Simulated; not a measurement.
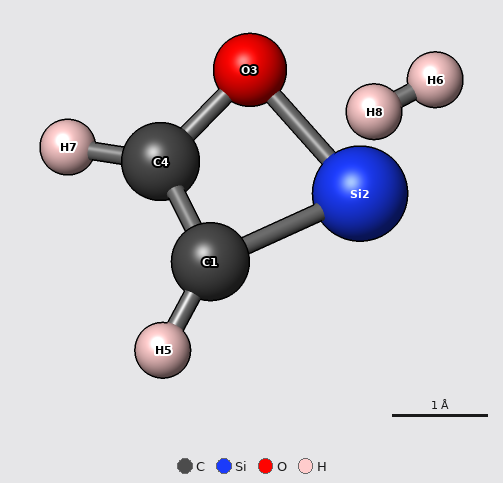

*The input geometry (ball-and-stick view, seen at a tilt; atoms are numbered from 1 in the order of the input).*

Bond lengths as drawn: C–C 1.35 Å, C–H 1.08 to 1.09 Å, C–O 1.37 Å, C–Si 1.85 Å, H–H 0.75 Å and O–Si 1.76 Å.

# Single-point calculation, with input and output: C2H4OSi

System: C2H4OSi.
Method: RKS wB97M-V/def2-TZVPP.

The geometry comes from this level: PBE0-D4/def2-TZVP.

The input
```yaml
crystal:
  periodic: [false, false, false]
  atoms:
    - {symbol: C, position_ang: [-1.009765, -0.049338, -0.368755]}
    - {symbol: Si, position_ang: [0.725076, 0.596100, -0.452060]}
    - {symbol: O, position_ang: [0.815103, -0.628431, 0.806545]}
    - {symbol: C, position_ang: [-0.549576, -0.560660, 0.797325]}
    - {symbol: H, position_ang: [-2.035559, 0.204771, -0.589997]}
    - {symbol: H, position_ang: [1.655241, -1.247427, -2.226290]}
    - {symbol: H, position_ang: [-1.057705, -0.811800, 1.730496]}
    - {symbol: H, position_ang: [0.931999, -1.433914, -2.146674]}
basis:
  gaussian: {orbitals: def2-TZVPP}
hamiltonian: {xc: {name: wB97M-V}}
```

Hardware: 2 threads of Arm Neoverse V2, 23 GiB of memory available, shared host.

Launch command:
```bash
dft run in.yaml --threads 2 --pin off --events-out ev --progress --plain --max-ram 4352MiB
```

Log
```
Functional definition: wB97M-V
  name "wB97M-V"
  cite "Mardirossian & Head-Gordon, J. Chem. Phys. 144, 214110 (2016) doi:10.1063/1.4952647"
  cite "Becke, J. Chem. Phys. 107, 8554 (1997) doi:10.1063/1.475007"
  cite "Vydrov & Van Voorhis, J. Chem. Phys. 133, 244103 (2010) doi:10.1063/1.3521275"
  # Of w^i u^j: cxij and so on, Table III.
  parameter omega = 0.3/bohr
  parameter cx = 0.15
  parameter cx01 = 1.007
  parameter cx10 = 0.259
  parameter css00 = 0.443
  parameter css04 = -1.437
  parameter css10 = -4.535
  parameter css20 = -3.390
  parameter css43 = 4.278
  parameter cos00 = 1.000
  parameter cos10 = 1.358
  parameter cos20 = 2.924
  parameter cos21 = -8.812
  parameter cos60 = -1.390
  parameter cos61 = 9.142
  parameter b = 6.0
  parameter c = 0.01
  gx(w, u) = 1 - cx + cx01*u + cx10*w
  gss(w, u) = css00 + css04*u^4 + css10*w + css20*w^2 + css43*w^4*u^3
  gos(w, u) = cos00 + cos10*w + (cos20 + cos21*u)*w^2 + (cos60 + cos61*u)*w^6
  exchange = spin_sum(e_x_unif_sr(omega)*gx(b97_w, b97_u_x)) + cx*exact_x_sr(omega) + exact_x_lr(omega)
  correlation = spin_sum(e_c_pw_mod_same_spin*gss(b97_w, b97_u_same))
      + integral(e_c_pw_mod_opposite_spin*gos(b97_w_opposite, b97_u_opposite)) + vv10(b, c)
1038 factors; their error is unknown
241 factors; integrals over basis functions are off by at most 2.7e-5 eV
mean field evaluation 1: about -12055.7424 eV, gradient 5.1e1 eV
mean field evaluation 2: about -12056.4095 eV, gradient 5.1e1 eV
mean field evaluation 4: about -12061.1838 eV, gradient 3.3e0 eV
mean field evaluation 8: about -12061.2143 eV, gradient 7.9e-2 eV
mean field evaluation 16: about -12061.2144 eV, gradient 1.7e-4 eV
mean field -12061.21444342 eV, -443.2414554110 hartree, gradient 7.5e-5 eV, S^2 0.000000; 0 other end points of the search recorded, 0 dependent functions left out
reference -12061.21448755 eV, -443.2414570328 hartree; 19, 19 occupied and 172, 172 virtual orbitals, 1038 factors
Total energy: -12061.21448755 eV, -443.2414570328 hartree
```

Key numbers

```tsv
quantity	value
outcome	converged
total energy	−12061.2145 eV
SCF solution under orbital rotations	stable
wall time	9.5 s (CPU time 18 s)
peak memory	0.5 GiB
```
